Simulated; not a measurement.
**Geometry relaxation, with input and output: C9H2O (part 1 of 6)**

- system: C9H2O (slab, 24 atoms in the cell)
- method: DFT PBE+D3(BJ), scalar-relativistic, plane waves, PAW, no spin polarisation

The structure derives from an entry of the Crystallography Open Database. The input holds or restrains some coordinates. Forces given for the steps count only the free coordinates. It belongs to a series of runs on one base structure; here: 2 H2O a cell, flat, over a top C site. Figures and captions count atoms from 1; the log counts them from 0 in places.

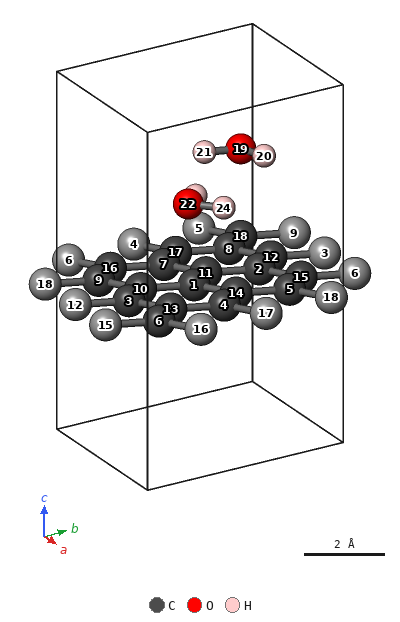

**Figure 1.** The starting structure (ball-and-stick view of the cell of the calculation, with the vacuum cut short, seen slightly off an axis; neighbours outside the cell are drawn fainter; atoms are numbered from 1 in the order of the input). An atom can appear more than once, as a periodic image. Near neighbours in the periodic cell (some may lie outside the picture): C has 3 C at 1.42 Å; O has 2 H at 0.99 Å; H has 1 O at 0.99 Å.

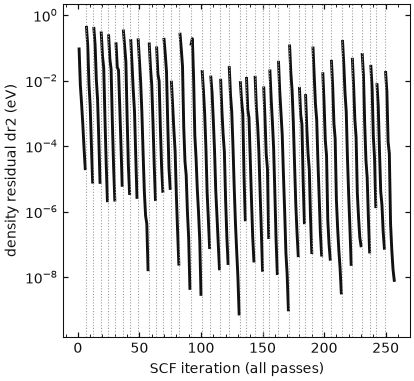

**Figure 2.** Convergence of the self-consistent field: density residual dr2 against the SCF iteration. The dotted lines part the SCF passes of the relaxation: geometry steps, rejected trials and re-solves on a re-selected basis. The 37 passes take 5 to 9 iterations each, 257 in all.

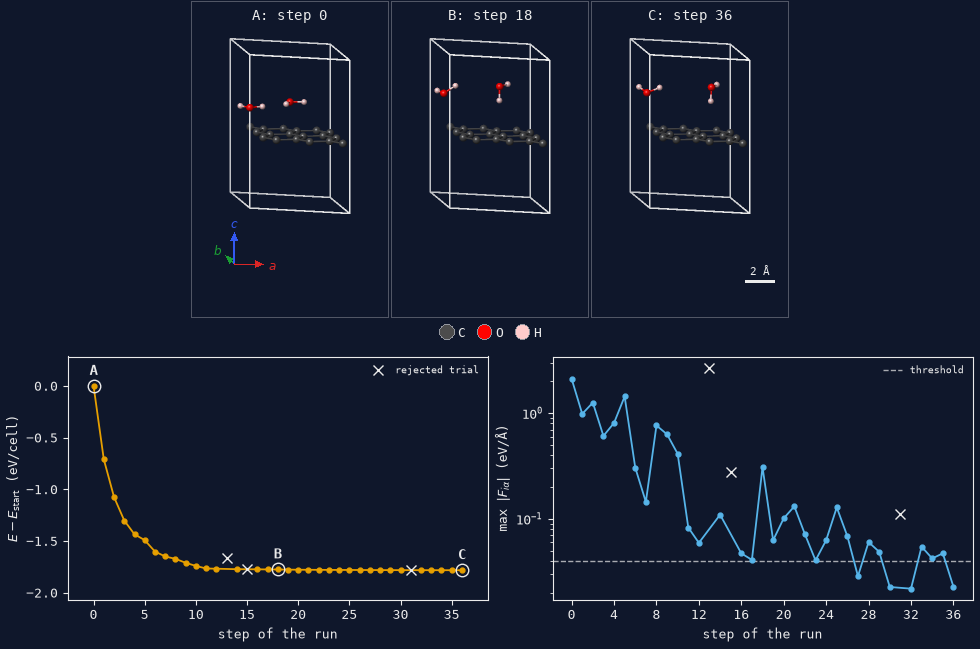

**Figure 3.** Frames of the restrained relaxation (ball-and-stick view of the cell of the calculation, with the vacuum cut short (origin shifted), seen slightly off an axis) above the curves, on which the letters mark them (the first geometry is step 0 here and step 1 in the log).

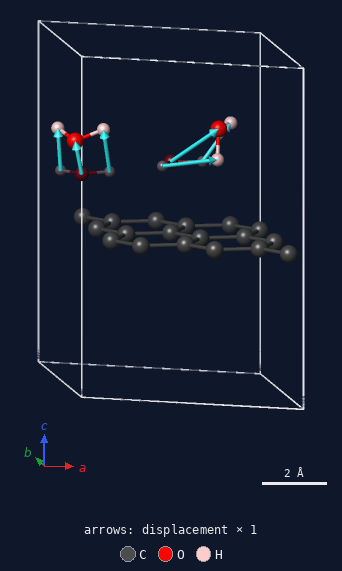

**Figure 4.** Start (faint) and end (solid) with the displacements as teal arrows, at true length (ball-and-stick view of the cell of the calculation, with the vacuum cut short (origin shifted), seen slightly off an axis). The largest move is that of O19, 1.96 Å. Largest moves by element: O 1.96 Å, H 1.75 Å, C 0.01 Å. The cell stays as it was. Among the contacts that change: O19–H21 0.990 → 0.971 Å, O19–H20 0.990 → 0.980 Å, C1–C10 1.423 → 1.429 Å. The energy falls by 1.782 eV per cell of the calculation in 36 geometry steps. The largest force component goes from 2.1 to 0.023 eV/Å. The line search rejected the trial steps at points 13, 15, 31 (counted from 0) and went back. (Atoms are counted from 1 in the order of the input.)

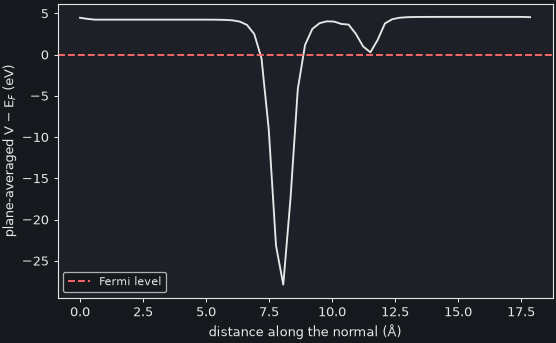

**Figure 5.** Plane average of the electrostatic potential energy of an electron across the cell, from the Fermi level. The vacuum level lies 4.58 eV above the Fermi level on the upper side and 4.25 eV on the lower.

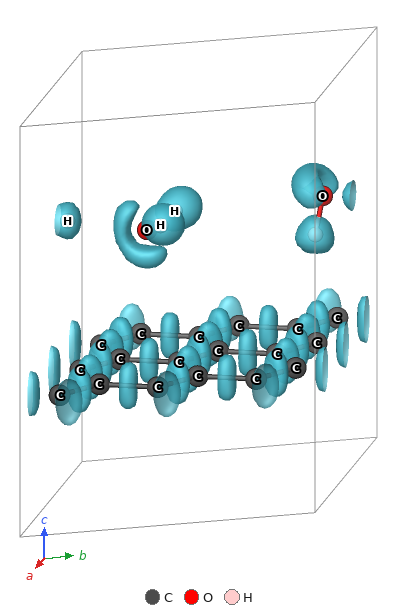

**Figure 6.** Isosurface of the ELF at 0.85 (cyan), seen slightly off an axis. Only the valence region is drawn (cores and ρ < 0.01 e/Å³ removed). Sticks mark near contacts. Values along the shortest contacts: O–H (0.97 Å): the ELF climbs to about 1 towards the hydrogen, as it does in any bond to H; a covalent bond by its length. The fields are those of the smooth PAW valence density.

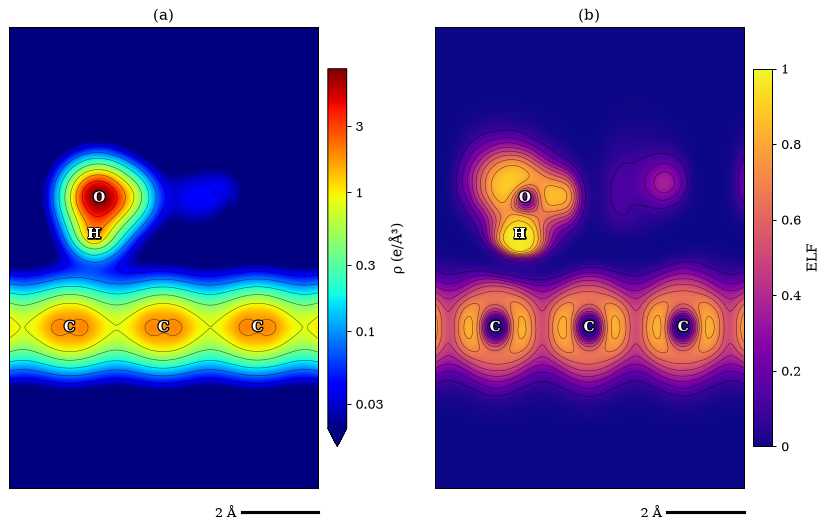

**Figure 7.** (a) valence electron density; (b) electron localisation function on the (11̄0) plane of the calculation cell, a cut from vacuum to vacuum. The section cuts through C, O and H sites. The density dies away to nearly zero in the vacuum.

These pictures come from the run below.

## The input
```yaml
crystal:
  lattice:
    - [7.3951485247, 0.0, 0.0]
    - [-3.6975742623, 6.4043864871, 0.0]
    - [0.0, 0.0, 18.0016100066]
  atoms:
    - { symbol: C, position: [0.5555555556, 0.4444444444, 0.4444046948] }
    - { symbol: C, position: [0.5555555556, 0.7777777778, 0.4444046948] }
    - { symbol: C, position: [0.5555555556, 0.1111111111, 0.4444046948] }
    - { symbol: C, position: [0.8888888889, 0.4444444444, 0.4444046948] }
    - { symbol: C, position: [0.8888888889, 0.7777777778, 0.4444046948] }
    - { symbol: C, position: [0.8888888889, 0.1111111111, 0.4444046948] }
    - { symbol: C, position: [0.2222222222, 0.4444444444, 0.4444046948] }
    - { symbol: C, position: [0.2222222222, 0.7777777778, 0.4444046948] }
    - { symbol: C, position: [0.2222222222, 0.1111111111, 0.4444046948] }
    - { symbol: C, position: [0.4444444444, 0.2222222222, 0.4444941315] }
    - { symbol: C, position: [0.4444444444, 0.5555555556, 0.4444941315] }
    - { symbol: C, position: [0.4444444444, 0.8888888889, 0.4444941315] }
    - { symbol: C, position: [0.7777777778, 0.2222222222, 0.4444941315] }
    - { symbol: C, position: [0.7777777778, 0.5555555556, 0.4444941315] }
    - { symbol: C, position: [0.7777777778, 0.8888888889, 0.4444941315] }
    - { symbol: C, position: [0.1111111111, 0.2222222222, 0.4444941315] }
    - { symbol: C, position: [0.1111111111, 0.5555555556, 0.4444941315] }
    - { symbol: C, position: [0.1111111111, 0.8888888889, 0.4444941315] }
    - { symbol: O, position: [0.1111111111, 0.8888888889, 0.5705939637] }
    - { symbol: H, position: [0.2625286178, 0.9375106443, 0.5705939637] }
    - { symbol: H, position: [0.042893384, 0.7346035757, 0.5705939637] }
    - { symbol: O, position: [0.6111111111, 1.3888888889, 0.5694829519] }
    - { symbol: H, position: [0.5308896024, 1.4632444335, 0.5694829519] }
    - { symbol: H, position: [0.7591813501, 1.5015119084, 0.5694829519] }
basis:
  ecutwfc: 420
kpoints:
  mp_grid: { grid: [3, 3, 1] }
hamiltonian:
  xc: pbe
  dispersion: d3bj
scf:
  occupations: { method: gaussian, width: 0.05 }
output:
  forces: true
  eigenvalues: true
  write_density: true
  write_potential: true
  elf: true
  volumetric_format: npy
relax:
  adjacent_minimum: "off"
  f_tol: 0.04
  max_steps: 100
  constraints: [{ sites: [0] }]
efield:
  axis: 3
  dipole_correction: true
  ramp_width: 0.04
```

Command:
```bash
dft run input.yaml --threads 2 --pin off --max-ram 6144MiB --backend cpu --events-out ev --progress --plain --runs-dir out
```

## Log
```
Engine: dft, aarch64-unknown-linux-gnu
Pseudopotentials: kind: paw
Pseudopotential: C, paw, valence charge 4, recommended cutoff 420 eV (normal), C.paw
Pseudopotential: O, paw, valence charge 6, recommended cutoff 420 eV (normal), O.paw
Pseudopotential: H, paw, valence charge 1, recommended cutoff 420 eV (normal), H.paw
Functional definition: PBE
  parameter kappa = 0.804
  parameter beta = 0.06672455060314922
  exchange = pbe_x(kappa = kappa, mu = beta*pi^2/3)
  correlation = pbe_c(beta = beta)
Crystal: 24 atoms, lattice volume = 852.581 Å³
Basis set: ecut = 420 eV, 16717 PW (Γ), exchange–correlation on 100×100×250 points (8 copies of the dense FFT grid, shifted against one another)
Bands: 68, of which v1, the nominal top of the filled ones, is band 44 counted from 1 (43 counted from 0)
Symmetry: 1 space group operations
Space group: P1 (ITA 1), of the structure as read, at distance tolerance 9.5e-5 Å
k-points: 5 of 9 (time reversal used)
Non-local potential: C, projectors of the file, l = 0: 2, l = 1: 2, l = 2: 1
Non-local potential: O, projectors of the file, l = 0: 2, l = 1: 2, l = 2: 1
Non-local potential: H, projectors of the file, l = 0: 2, l = 1: 1
PAW form: soft (Blöchl's): semilocal exchange-correlation on the pseudo side does not see the compensation charge
PAW one-centre angular grid: C, 110 points (default); XC on 64 Gauss nodes
PAW one-centre angular grid: O, 110 points (default); XC on 64 Gauss nodes
PAW one-centre angular grid: H, 110 points (default); XC on 64 Gauss nodes
Initial density: superposition of atomic densities (neutral atoms: chi_scale 0, normalization atom), corrected by the library's trained network
Initial wavefunctions: pseudopotential atomic-orbital guess
Functional: x = pbe(κ = 0.804, μ = 0.2195149727645171), c = pbe(β = 0.06672455060314922)
SCF iter   1: F=—  HF=-5715.630948 eV  |F-HF|=—  |Δ(HF+E_count)|=         —  Δρ=2.52e-3  dr2=9.30e-2  ethr=1.77e-3  p=-0.019 e·Å  D=-4.11e-3 V/Å  ΔV_dip=0.07 eV  dr2_dipole=1.71e-3  V_vac-E_F(+/−)=4.58/4.50 eV  ⟨swp⟩=11.0  Hψ=2092  notcnv=0  defer=59
efield: sawtooth ramp at fractional position 0.9875 (placed from the atoms, in the widest stretch of the axis that holds none; the zero of the levels goes with the place), width 0.0400; the density the first Hamiltonian is built on has a dipole p = -0.019 e·Å; the dipole correction subtracts the counter field D = -4.11e-3 V/Å, which shifts the + side's vacuum level by +0.07 eV against the − side's; the planar-averaged density in the ramp window peaks in size at 3.5e-5 e/Å³
preconditioner: auto → LDOS  [insulator: Δε(μ)=0.052 eV  Ē_g=14.552 eV  σ=0.050 eV  W_gap=0.53  n_scr=94 (ndim 8)  ℏωp=11.9 eV  f_vac=0.726  D(μ)=4.10/eV (n_scr^D=4)  ε∞_Penn≈1.7  β→1.0]
SCF iter   2: F=—  HF=-5715.613439 eV  |F-HF|=—  |Δ(HF+E_count)|=   1.75e-2  Δρ=1.03e-3  dr2=7.41e-3  ethr=1.06e-4  p=0.028 e·Å  D=5.87e-3 V/Å  ΔV_dip=-0.11 eV  dr2_dipole=4.05e-5  V_vac-E_F(+/−)=4.22/4.32 eV  ⟨swp⟩=3.2  Hψ=596  notcnv=0  defer=96
SCF iter   3: F=—  HF=-5715.614271 eV  |F-HF|=—  |Δ(HF+E_count)|=   8.32e-4  Δρ=4.81e-4  dr2=2.03e-3  ethr=8.42e-6  p=0.016 e·Å  D=3.39e-3 V/Å  ΔV_dip=-0.06 eV  dr2_dipole=1.22e-5  V_vac-E_F(+/−)=4.26/4.32 eV  ⟨swp⟩=2.0  Hψ=504  notcnv=0  defer=96
SCF iter   4: F=—  HF=-5715.614126 eV  |F-HF|=—  |Δ(HF+E_count)|=   1.45e-4  Δρ=2.07e-4  dr2=4.72e-4  ethr=2.31e-6  p=0.020 e·Å  D=4.24e-3 V/Å  ΔV_dip=-0.08 eV  dr2_dipole=1.52e-7  V_vac-E_F(+/−)=4.24/4.31 eV  ⟨swp⟩=2.0  Hψ=528  notcnv=0  defer=96
SCF iter   5: F=—  HF=-5715.614088 eV  |F-HF|=—  |Δ(HF+E_count)|=   3.79e-5  Δρ=7.46e-5  dr2=8.82e-5  ethr=5.36e-7  p=0.019 e·Å  D=4.03e-3 V/Å  ΔV_dip=-0.07 eV  dr2_dipole=1.19e-7  V_vac-E_F(+/−)=4.24/4.31 eV  ⟨swp⟩=2.0  Hψ=507  notcnv=0  defer=96
SCF iter   6: F=-5715.614091 eV  HF=-5715.614091 eV  |F-HF|=2.22e-7  |Δ(HF+E_count)|=   2.75e-6  Δρ=3.61e-5  dr2=2.05e-5  ethr=4.55e-8  p=0.020 e·Å  D=4.15e-3 V/Å  ΔV_dip=-0.07 eV  dr2_dipole=2.18e-12  V_vac-E_F(+/−)=4.23/4.31 eV  ⟨swp⟩=38.8  Hψ=4772  notcnv=0
SCF 1 converged in 6 iterations: F = -5715.614091 eV  dr2 = 2.05e-5
  greatest PAW one-centre occupation: 0.871 electrons in one spin orbital (limit 2), on the O atom at site 18 (counted from 0), in its partial waves of l = 0
relax step   1: F+E_penalty+E_count = -5715.61409068 eV  Δ(F+E_penalty+E_count) = +0.000e0 eV  max|allowed force component| = 2.111e0 eV/Å  Δτ_max = 0.0000 Å  (6 SCF iters, dr2 threshold 4.00e-5 eV, accepted)
Initial density: handed on by an earlier stage of this run
Initial wavefunctions: those handed on with the density
iter 1 solved again at ethr=4.83e-4 eV; its pass at ethr=3.10e-3 eV (dr2=4.25e-1 eV) is discarded
SCF iter   1: F=—  HF=-5716.421756 eV  |F-HF|=—  |Δ(HF+E_count)|=         —  Δρ=1.11e-2  dr2=4.25e-1  ethr=4.83e-4  p=0.020 e·Å  D=4.15e-3 V/Å  ΔV_dip=-0.07 eV  dr2_dipole=6.51e-3  V_vac-E_F(+/−)=4.25/4.33 eV  ⟨swp⟩=1.6  Hψ=1329  notcnv=0  defer=85
efield: sawtooth ramp at fractional position 0.9875 (handed on by an earlier solve), width 0.0400; the density the first Hamiltonian is built on has a dipole p = 0.020 e·Å; the dipole correction subtracts the counter field D = 4.15e-3 V/Å, which shifts the + side's vacuum level by -0.07 eV against the − side's; the planar-averaged density in the ramp window peaks in size at 1.6e-6 e/Å³
preconditioner: auto → LDOS  [insulator: Δε(μ)=0.066 eV  Ē_g=14.387 eV  σ=0.050 eV  W_gap=0.65  n_scr=94 (ndim 8)  ℏωp=11.9 eV  f_vac=0.725  D(μ)=4.43/eV (n_scr^D=4)  ε∞_Penn≈1.7  β→1.0]
SCF iter   2: F=—  HF=-5716.368828 eV  |F-HF|=—  |Δ(HF+E_count)|=   5.29e-2  Δρ=3.29e-3  dr2=1.21e-1  ethr=4.83e-4  p=-0.196 e·Å  D=-4.17e-2 V/Å  ΔV_dip=0.75 eV  dr2_dipole=1.42e-4  V_vac-E_F(+/−)=5.10/4.35 eV  ⟨swp⟩=3.2  Hψ=604  notcnv=0  defer=80
SCF iter   3: F=—  HF=-5716.325554 eV  |F-HF|=—  |Δ(HF+E_count)|=   4.33e-2  Δρ=1.17e-3  dr2=8.25e-3  ethr=1.37e-4  p=-0.163 e·Å  D=-3.46e-2 V/Å  ΔV_dip=0.62 eV  dr2_dipole=3.49e-8  V_vac-E_F(+/−)=4.92/4.29 eV  ⟨swp⟩=2.6  Hψ=631  notcnv=0  defer=83
SCF iter   4: F=—  HF=-5716.323666 eV  |F-HF|=—  |Δ(HF+E_count)|=   1.89e-3  Δρ=5.25e-4  dr2=1.69e-3  ethr=9.38e-6  p=-0.157 e·Å  D=-3.34e-2 V/Å  ΔV_dip=0.60 eV  dr2_dipole=5.46e-6  V_vac-E_F(+/−)=4.89/4.29 eV  ⟨swp⟩=3.0  Hψ=555  notcnv=0  defer=83
SCF iter   5: F=—  HF=-5716.323335 eV  |F-HF|=—  |Δ(HF+E_count)|=   3.31e-4  Δρ=1.22e-4  dr2=1.03e-4  ethr=1.92e-6  p=-0.160 e·Å  D=-3.41e-2 V/Å  ΔV_dip=0.61 eV  dr2_dipole=2.35e-6  V_vac-E_F(+/−)=4.91/4.29 eV  ⟨swp⟩=2.0  Hψ=475  notcnv=0  defer=83
SCF iter   6: F=-5716.323357 eV  HF=-5716.323353 eV  |F-HF|=3.41e-6  |Δ(HF+E_count)|=   1.80e-5  Δρ=3.31e-5  dr2=7.96e-6  ethr=1.14e-7  p=-0.162 e·Å  D=-3.44e-2 V/Å  ΔV_dip=0.62 eV  dr2_dipole=7.12e-8  V_vac-E_F(+/−)=4.91/4.29 eV  ⟨swp⟩=27.8  Hψ=3883  notcnv=0
SCF 2 converged in 6 iterations: F = -5716.323357 eV  dr2 = 7.96e-6
  greatest PAW one-centre occupation: 0.870 electrons in one spin orbital (limit 2), on the O atom at site 18 (counted from 0), in its partial waves of l = 0
relax step   2: F+E_penalty+E_count = -5716.32335660 eV  Δ(F+E_penalty+E_count) = -7.093e-1 eV  max|allowed force component| = 9.835e-1 eV/Å  Δτ_max = 0.1950 Å  (6 SCF iters, dr2 threshold 1.00e-4 eV, accepted)
[... from here on the SCF iterations and repeated set-up lines of each step are left out, up to the last step ...]
SCF 3 converged in 6 iterations: F = -5716.688225 eV  dr2 = 7.81e-6
relax step   3: F+E_penalty+E_count = -5716.68822531 eV  Δ(F+E_penalty+E_count) = -3.649e-1 eV  max|allowed force component| = 1.256e0 eV/Å  Δτ_max = 0.1950 Å  (6 SCF iters, dr2 threshold 6.05e-5 eV, accepted)
SCF 4 converged in 6 iterations: F = -5716.915276 eV  dr2 = 2.15e-6
relax step   4: F+E_penalty+E_count = -5716.91527623 eV  Δ(F+E_penalty+E_count) = -2.271e-1 eV  max|allowed force component| = 6.085e-1 eV/Å  Δτ_max = 0.2000 Å  (6 SCF iters, dr2 threshold 1.00e-4 eV, accepted)
SCF 5 converged in 6 iterations: F = -5717.048155 eV  dr2 = 2.25e-6
relax step   5: F+E_penalty+E_count = -5717.04815508 eV  Δ(F+E_penalty+E_count) = -1.329e-1 eV  max|allowed force component| = 8.078e-1 eV/Å  Δτ_max = 0.1949 Å  (6 SCF iters, dr2 threshold 8.69e-5 eV, accepted)
SCF 6 converged in 6 iterations: F = -5717.104921 eV  dr2 = 6.36e-6
relax step   6: F+E_penalty+E_count = -5717.10492074 eV  Δ(F+E_penalty+E_count) = -5.677e-2 eV  max|allowed force component| = 1.437e0 eV/Å  Δτ_max = 0.1944 Å  (6 SCF iters, dr2 threshold 1.00e-4 eV, accepted)
SCF 7 converged in 6 iterations: F = -5717.215152 eV  dr2 = 3.57e-6
relax step   7: F+E_penalty+E_count = -5717.21515244 eV  Δ(F+E_penalty+E_count) = -1.102e-1 eV  max|allowed force component| = 3.050e-1 eV/Å  Δτ_max = 0.2000 Å  (6 SCF iters, dr2 threshold 1.00e-4 eV, accepted)
SCF 8 converged in 6 iterations: F = -5717.262681 eV  dr2 = 2.72e-6
relax step   8: F+E_penalty+E_count = -5717.26268063 eV  Δ(F+E_penalty+E_count) = -4.753e-2 eV  max|allowed force component| = 1.447e-1 eV/Å  Δτ_max = 0.2000 Å  (6 SCF iters, dr2 threshold 5.82e-6 eV, accepted)
SCF 9 converged in 9 iterations: F = -5717.285549 eV  dr2 = 1.68e-8
relax step   9: F+E_penalty+E_count = -5717.28554857 eV  Δ(F+E_penalty+E_count) = -2.287e-2 eV  max|allowed force component| = 7.639e-1 eV/Å  Δτ_max = 0.1998 Å  (9 SCF iters, accepted)
SCF 10 converged in 6 iterations: F = -5717.323767 eV  dr2 = 2.35e-6
relax step  10: F+E_penalty+E_count = -5717.32376703 eV  Δ(F+E_penalty+E_count) = -3.822e-2 eV  max|allowed force component| = 6.302e-1 eV/Å  Δτ_max = 0.1964 Å  (6 SCF iters, dr2 threshold 1.00e-4 eV, accepted)
SCF 11 converged in 6 iterations: F = -5717.354103 eV  dr2 = 4.15e-6
relax step  11: F+E_penalty+E_count = -5717.35410327 eV  Δ(F+E_penalty+E_count) = -3.034e-2 eV  max|allowed force component| = 4.124e-1 eV/Å  Δτ_max = 0.1919 Å  (6 SCF iters, dr2 threshold 1.00e-4 eV, accepted)
SCF 12 converged in 6 iterations: F = -5717.378720 eV  dr2 = 5.09e-6
relax step  12: F+E_penalty+E_count = -5717.37872049 eV  Δ(F+E_penalty+E_count) = -2.462e-2 eV  max|allowed force component| = 8.287e-2 eV/Å  Δτ_max = 0.2000 Å  (6 SCF iters, dr2 threshold 7.28e-5 eV, accepted)
SCF 13 converged in 7 iterations: F = -5717.381087 eV  dr2 = 2.49e-8
```

Cost: the PBE+D3(BJ) relaxation behind this (24 atoms in its input) took 16 min of wall time on 2 threads of Arm Neoverse V1, with a peak memory of 1.2 GiB. The host was shared, and the program was a development build.
